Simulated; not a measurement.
# Ni_Mg (+1) in a 72-atom cell of MgH2 (P4_2/mnm), part 2 of 2

One charge state (+1) of a substitutional impurity in MgH2 (P4_2/mnm), run in a cell of 72 host atoms with 1 Mg taken out and 1 Ni put in.

Plane-wave PAW DFT, PBEsol; relaxation and single points of a defect supercell at fixed charge in a uniform background.

So far: The starting structure; Relaxing the atoms, PBEsol.

## (3) Single point

Level of this step: plane-wave PAW DFT, PBEsol; single point of a charged defect supercell on the structure relaxed with PBEsol.

The relaxed structure is kept and the sampling changed to a 2×2×2 shifted mesh. This run also reports how far each state near the gap is spread, and the spin density at the nuclei.

The sampling is now a 2×2×2 shifted mesh.

The input, qp1_M1.point/input.yaml:

```yaml
crystal:
  checkpoint: "../qp1_M1.relax.run"
  host: checkpoint
total_charge: 1
basis:
  ecutwfc: 420
  xc_grid: 2
hamiltonian:
  xc: pbesol
kpoints:
  mp_grid: { grid: [2, 2, 2], shift: [0.5, 0.5, 0.5] }
magnetization:
  spin_polarized: true
  initial_magnetization: 1
  spin_locking: { lock_magnetization: hard }
scf:
  occupations: { method: fermi_dirac, width: 0.01 }
  max_iter: 80
output:
  forces: true
  eigenvalues: true
  charged_corrections:
    epsilon: [4.16, 4.16, 4.21]
    static_epsilon: [11.89, 11.89, 8.5]
    defect_position: [0.5, 0.5, 0.666667]
  eigenstates: { localisation: true }
  populations: true
  efg: {}
checkpoint:
  read: "../qp1_M1.relax.run"
  write: "../qp1_M1.point.run"
  compress: false
  write_wavefunctions: false
  write_every: 100000
```

Run with:

```bash
$ dft run input.yaml --threads 4 --pin off --max-ram 7536MiB --backend cpu --events-out ev --progress --plain --runs-dir out
```

Numbers of over 12 decimals in the logs are rounded to 6 here.

The program printed:

```text
[...]
crystal.checkpoint: the structure is that of <dir>, a `relax` run, at its step 10: its result, under pbesol at a charge of 1 e; 72 atoms read, 1 with a starting moment; crystal.structure_sha256 for this input is
[...]
Crystal: 72 atoms, lattice volume = 723.489 Å³
Basis set: ecut = 420 eV, 14111 PW (Γ), exchange–correlation on 120×120×128 points (8 copies of the dense FFT grid, shifted against one another)
Bands: 220, of which v1, the nominal top of the filled ones, is band 148 counted from 1 (147 counted from 0)
Symmetry: 1 space group operations
[...]
k-points: 4 of 8 (time reversal used)
[...]
Stability of the state it starts from, as read at its close in the collinear treatment: not read negative (Ritz values of 1 − χ₀K, real part plus size of imaginary part, from 1.0 to 1.2, by its mixing steps under no symmetry); [...]
Starting moments: Σ|m| = 1 μB on 1 of 72 sites; this step starts from the density that it was given
[...]
iter 1 solved again at ethr=2.96e-7 eV; its pass at ethr=3.10e-3 eV (dr2=8.74e-4 eV) is discarded
[...]
SCF iter   7: F=-50548.659657 eV  HF=-50548.659657 eV  |F-HF|=8.59e-10  |Δ(HF+E_count)|=   1.40e-8  Δρ=2.43e-7 (↑2.02e-7 ↓2.43e-7)  dr2=1.29e-9  dr2_m=9.04e-11  M=1.000 μB ∫|m|=1.112 μB  ethr=8.54e-12  ⟨swp⟩=3.0  Hψ=3080  notcnv=0
SCF 1 converged in 7 iterations: F = -50548.659657 eV  dr2 = 1.29e-9
[...]
SCF converged after 7 iterations
[...]
Magnetization: 1.0000 μB (148.0000 up, 147.0000 down)
Absolute magnetization: 1.1112 μB (∫|ρ↑−ρ↓|, with the PAW one-centre terms)
[...]
Per-site moments (μB) at R_I (Å): [(-1.2110979701656578e-5, 0.795239), (0.000144864, 0.798844), (-0.000296793, 0.782797), [... 69 left out ...]
Free energy (F): -50548.659657 eV
[...]
Internal energy: -50548.659657 eV  (E = F + TS)
E sigma→0 (E₀):  -50548.659657 eV
Fermi energy:    3.967706 (↑ 3.967706, ↓ 3.178599) eV
[...]
--- Forces (eV/Å), atoms counted from 1 ---
  atom   1  Mg    -0.00363971    -0.00271516     0.00178994
  atom   2  Mg    -0.00014586     0.00030769     0.00874675
  [... 12 atoms left out ...]
  atom  15  H      0.01682335     0.01344690    -0.00115386
  [... 12 atoms left out ...]
  atom  28  H     -0.02306869     0.01797319    -0.01951578
  [... 5 atoms left out ...]
  atom  34  H     -0.00674370     0.00590439    -0.00962673
  [... 13 atoms left out ...]
  atom  48  H      0.00379902    -0.00168061     0.00877595
  [... 5 atoms left out ...]
  atom  54  H      0.02040953    -0.01720085     0.02021287
  [... 1 atom left out ...]
  atom  56  Mg     0.00423184    -0.00203412     0.00563262
  [... 4 atoms left out ...]
  atom  61  Mg     0.00291186    -0.00279944    -0.02339749
  atom  62  Mg    -0.00311182     0.00053009     0.00509609
  [... 5 atoms left out ...]
  atom  68  Ni     0.00590567    -0.00519118    -0.00470566
  [... 2 atoms left out ...]
  atom  71  H     -0.01681045    -0.01312089     0.00335604
  [... 1 atom left out ...]
  max |Σ_I F_I| component: 1.59e-6 eV/Å
--- PAW observables at the nuclei: V_zz in 10²¹ V/m², potentials from the cell's mean, atoms counted from 1 ---
  [... 28 lines on atoms farther from the defect left out ...]
  atom  15  H  V_zz =    +1.118682   η = 0.2608   by run symmetry: allowed
            electrostatic potential = -37.102704 V   contact ρ = 2.694282 e/Å³   contact ρ_s (e/Å³): all electrons -0.001567, valence -0.001613
  [... 24 lines on atoms farther from the defect left out ...]
  atom  28  H  V_zz =    +1.054576   η = 0.3449   by run symmetry: allowed
[...]
atom  34  H  V_zz =    -0.565568   η = 0.9988   by run symmetry: allowed
[...]
atom  48  H  V_zz =    +0.564056   η = 0.9963   by run symmetry: allowed
[...]
atom  54  H  V_zz =    +1.052750   η = 0.3465   by run symmetry: allowed
[...]
atom  56  Mg V_zz =    +1.503496   η = 0.4204   by run symmetry: allowed
[...]
atom  61  Mg V_zz =    +1.450290   η = 0.0586   by run symmetry: allowed
[...]
atom  62  Mg V_zz =    +1.502049   η = 0.4331   by run symmetry: allowed
[...]
atom  68  Ni V_zz =    -5.383042   η = 0.1151   by run symmetry: allowed
[...]
atom  71  H  V_zz =    +1.119033   η = 0.2610   by run symmetry: allowed
[...]
F Makov-Payne    = n/a  (the rows are of the electrons' constant alone; dft place-levels tells what screens the charge)
[...]
--- Band table (eV; the first three rows and the last of 8) ---
[...]
[... further k-points left out ...]
--- Löwdin populations: 72 sites ---
  site symbol       q [e]    m [muB]
     0     Mg      8.5589    -0.0002
     1     Mg      8.5564     0.0007
  [... 12 atoms left out ...]
    14      H      1.3853     0.0111
  [... 12 atoms left out ...]
    27      H      1.3982     0.0330
  [... 5 atoms left out ...]
    33      H      1.4944     0.1256
  [... 13 atoms left out ...]
    47      H      1.4942     0.1260
  [... 5 atoms left out ...]
    53      H      1.3986     0.0330
  [... 1 atom left out ...]
    55     Mg      8.5553     0.0072
  [... 4 atoms left out ...]
    60     Mg      8.5687     0.0022
    61     Mg      8.5553     0.0072
  [... 5 atoms left out ...]
    67     Ni     17.3666     0.4181
  [... 2 atoms left out ...]
    70      H      1.3854     0.0111
  [... 1 atom left out ...]
  spilling = 0.007201 (of n_electrons = 295.000000)
```

Run time: 3 min. Hardware: 4 threads of Arm Neoverse N1, shared host; peak memory 3.3 GiB; 11 min of CPU time.

Under PBEsol at a 2×2×2 shifted mesh the largest force component on this structure is 0.02 eV/Å.

States next to the filling edge at the first k-point, on the run's own zero (eigenstates.tsv). The participation number counts the atoms that a state is spread over, of 72; bands count from 0.

| spin | band | energy (eV) | occupation | participation | largest share on | share |
| --- | --- | --- | --- | --- | --- | --- |
| down | 141 | 1.660 | 1.00 | 22.2 | Ni68 | 0.16 |
| down | 142 | 1.681 | 1.00 | 23.5 | H36 | 0.07 |
| down | 143 | 1.780 | 1.00 | 22.7 | H60 | 0.09 |
| down | 144 | 1.803 | 1.00 | 16.3 | H42 | 0.15 |
| down | 145 | 1.847 | 1.00 | 33.6 | H17 | 0.06 |
| down | 146 | 1.975 | 1.00 | 42.5 | H11 | 0.04 |
| down | 147 | 4.373 | 0.00 | 5.9 | Ni68 | 0.38 |
| down | 148 | 4.446 | 0.00 | 8.1 | Ni68 | 0.30 |
| down | 149 | 5.874 | 0.00 | 67.4 | Mg19 | 0.02 |
| down | 150 | 6.472 | 0.00 | 66.1 | Mg62 | 0.03 |
| down | 151 | 6.567 | 0.00 | 42.1 | Mg14 | 0.06 |
| up | 142 | 1.650 | 1.00 | 24.4 | H36 | 0.07 |
| up | 143 | 1.768 | 1.00 | 23.4 | H60 | 0.08 |
| up | 144 | 1.794 | 1.00 | 16.2 | H42 | 0.15 |
| up | 145 | 1.833 | 1.00 | 33.5 | H17 | 0.07 |
| up | 146 | 1.962 | 1.00 | 41.7 | H11 | 0.05 |
| up | 147 | 3.692 | 1.00 | 6.7 | Ni68 | 0.33 |
| up | 148 | 4.240 | 0.00 | 8.6 | Ni68 | 0.28 |
| up | 149 | 5.849 | 0.00 | 67.6 | Mg19 | 0.02 |
| up | 150 | 6.428 | 0.00 | 58.4 | Mg62 | 0.04 |
| up | 151 | 6.537 | 0.00 | 44.4 | Mg14 | 0.06 |
| up | 152 | 6.561 | 0.00 | 62.1 | Mg56 | 0.03 |

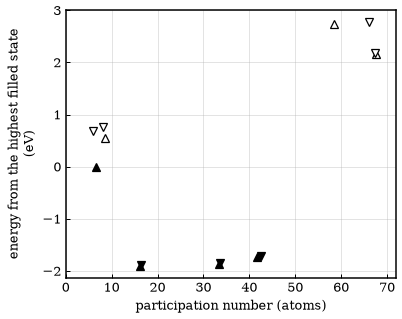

States next to the filling edge at the first k-point: energy against spread. Filled marks are occupied, open marks empty; triangles up and down are the spins.

Under PBEsol at the first k-point of a 2×2×2 shifted mesh, the highest filled state is spin up, spread over 7 of 72 atoms, and the lowest empty one, 0.55 eV above it, is spin up, spread over 9 of 72 atoms.

Valence electrons by atom (Löwdin), nearest atoms first, with the excess over far atoms of the same element, which can also hold differences between inequivalent host sites (the log counts sites from 0):

```csv
atom,distance from the centre (Å),electrons,excess
Ni68,0.01,17.367,-
H71,1.54,1.385,-0.285
H28,1.55,1.398,-0.272
H54,1.55,1.399,-0.271
H15,1.55,1.385,-0.285
H34,1.68,1.494,-0.176
H48,1.68,1.494,-0.176
Mg56,2.95,8.555,-0.003
```

The largest moments in the atoms' spheres: Ni68 0.43, H48 0.05, H34 0.05, Mg43 0.01, Mg31 0.01, H54 0.01 μB.

Contact couplings A = (2/3) μ0 ge μB gN μN ρs / (2S h), for each element's most abundant magnetic isotope:

| atom | isotope | distance from the centre (Å) | contact spin density (e/Å³) | A (MHz) |
| --- | --- | --- | --- | --- |
| H48 | 1H | 1.68 | 0.173 | 114.5 |
| H34 | 1H | 1.68 | 0.172 | 114.0 |
| Ni68 | 61Ni | 0.01 | -0.684 | 40.5 |
| Mg43 | 25Mg | 3.49 | 0.387 | -15.7 |
| Mg31 | 25Mg | 3.49 | 0.386 | -15.7 |
| H54 | 1H | 1.55 | 0.0191 | 12.7 |
| H28 | 1H | 1.55 | 0.0191 | 12.6 |
| H45 | 1H | 4.50 | 0.0127 | 8.4 |
| H23 | 1H | 4.50 | 0.0126 | 8.4 |
| H47 | 1H | 4.50 | 0.0126 | 8.4 |

From the caveats of place-levels on the PBEsol run of this state at a 2×2×2 shifted mesh, each cut to its opening words:

- charge +1 (1 μB): its displacements don't fall off away from the defect: farther atoms stand 0.026 Å off the host's places

## (4) Results

| Property | Result |
| --- | --- |
| charge | +1 |
| total moment | 1.00 μB, locked in the input |
| energy gained in the first finished relaxation of this state as set up | 2.58 eV, from the randomly displaced start |
| largest displacement from the ideal sites | 0.43 Å |
| neighbours of Ni68 | H 1.55, H 1.55, H 1.55, H 1.55, H 1.68, H 1.68 Å |
| correction by place-levels, image charge and alignment (PBEsol) | 0.24 eV |
| move of Ni68 off its site | 0.00 Å |
| highest filled state at the first k-point | spin up, spread over 7 of 72 atoms |
| lowest empty state at the first k-point | 0.55 eV above it, spin up, spread over 9 of 72 atoms |
| largest moment in an atom's sphere | 0.43 μB on Ni68 |
| largest contact hyperfine coupling | 115 MHz (1H, H48) |

What this shows: At charge +1 the cell relaxes by 2.58 eV from its start (a figure that depends in part on that start) in its first finished relaxation; after the last one (PBEsol) atoms stand up to 0.43 Å from the ideal sites; at the first k-point the highest filled state is spread over 7 of 72 atoms and the lowest empty one lies 0.55 eV above it. place-levels (PBEsol) holds charge +1 at 1 μB (lowest) and 3 μB (1.82 eV over the lowest), and puts (+1/0) at 1.72 eV above the valence top, with a gap of 3.47 eV. The energy fell by 2.583 eV from the randomly displaced start; against the sites as typed, H54 ends farthest off, by 0.43 Å, once the mean shift is taken out. Against a neutral run at the same places, place-levels reads the difference in charge as narrow (1.40 Å where it is widest against the cell, wide from 1.56 Å); the carrier so read can be that of either run. Keep in mind: the images are only 9.0 Å apart; PBEsol makes the gap too small and tends to spread out bound carriers.

[Logs are printed without paths, hosts, clocks, repeated set-up lines and the standing remarks that a program may print on its own settings, such as how far it seeks lower states.]

[Hosts, paths, dates, database ids (printed as entryN), source tags and the programs' standing remarks are cut or masked in the printed files.]

[A defect's name tells the site on which it was built; relaxed atoms can leave that site.]

[For some hosts the program warned that the k-mesh of the response run may be too coarse for force constants and the static dielectric constant; such warnings are not shown here.]
